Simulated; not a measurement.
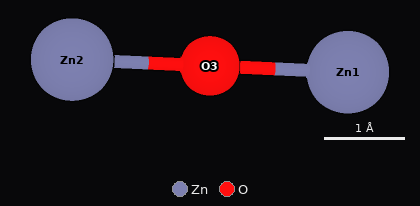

The structure as given in the input (ball-and-stick view, seen at a tilt; atoms are numbered from 1 in the order of the input). Sticks mark near contacts. Bond lengths as drawn: O–Zn 1.81 Å.

# Single-point calculation, with input and output: Zn₂O

- system: Zn₂O
- method: RKS SPW92 (LDA)/def2-TZVP

The geometry comes from this level: PBE-D4/def2-TZVP.

**Input**
```yaml
crystal:
  periodic: [false, false, false]
  atoms:
    - {symbol: Zn, position_ang: [-1.796871, -0.212600, -0.007749]}
    - {symbol: Zn, position_ang: [1.796845, 0.212802, 0.007739]}
    - {symbol: O, position_ang: [0.000025, -0.000202, 0.000000]}
basis:
  gaussian: {orbitals: def2-TZVP, initial_orbitals: start.molden}
hamiltonian: {xc: lda}
scf: {omitted_lower_state_checks: [starts]}
output: {orbitals: {seedname: orbitals}}
```

Launch command:
```bash
dft run in.yaml --threads 4 --pin off --events-out ev --progress --plain --max-ram 3916MiB
```

**Output**
```
Functional definition: SPW92
  name "SPW92"
  cite "Dirac, Proc. Camb. Phil. Soc. 26, 376 (1930) doi:10.1017/S0305004100016108"
  cite "Slater, Phys. Rev. 81, 385 (1951) doi:10.1103/PhysRev.81.385"
  cite "Perdew & Wang, Phys. Rev. B 45, 13244 (1992) doi:10.1103/PhysRevB.45.13244"
  exchange = slater_x
  correlation = pw_c
these checks for a lower state are left out or cut short: starts
1071 factors; their error is unknown
mean field evaluation 1: about -98714.5282 eV, gradient 3.4e1 eV
mean field evaluation 2: about -98714.8993 eV, gradient 6.0e-1 eV
mean field evaluation 4: about -98714.8863 eV, gradient 5.9e-2 eV
mean field -98714.88625860 eV, -3627.7051586506 hartree, gradient 2.6e-5 eV, S^2 0.000000; 0 other end points of the search recorded, 0 dependent functions left out
reference -98714.88629148 eV, -3627.7051598586 hartree; 34, 34 occupied and 93, 93 virtual orbitals, 1071 factors
Total energy: -98714.88629148 eV, -3627.7051598586 hartree
Checks for a lower state left out: starts
```

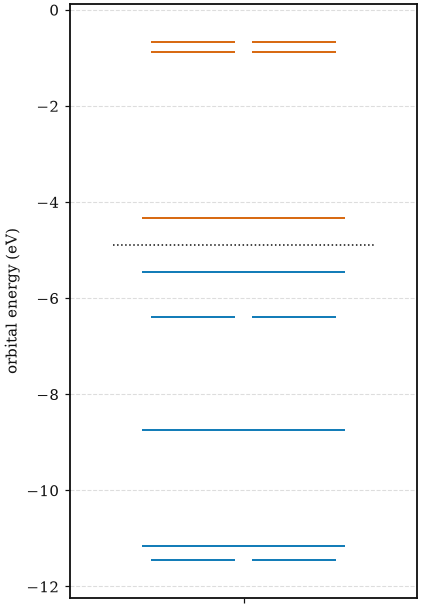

Orbital energies near the frontier; the dotted line parts filled from empty levels, and levels within 0.02 eV of each other stand side by side. Highest filled −5.46 eV, lowest empty −4.34 eV, 1.12 eV apart.

**Summary**

| quantity | value |
| --- | --- |
| outcome | converged |
| total energy | −98714.8863 eV |
| SCF solution under orbital rotations | stable |
| HOMO | −5.46 eV |
| LUMO | −4.34 eV |
| hardware | 4 threads of Arm Neoverse V1, 95 GiB of memory available, shared host |
| wall time | 0.6 s (CPU time 1.8 s) |
| peak memory | 0.27 GiB |
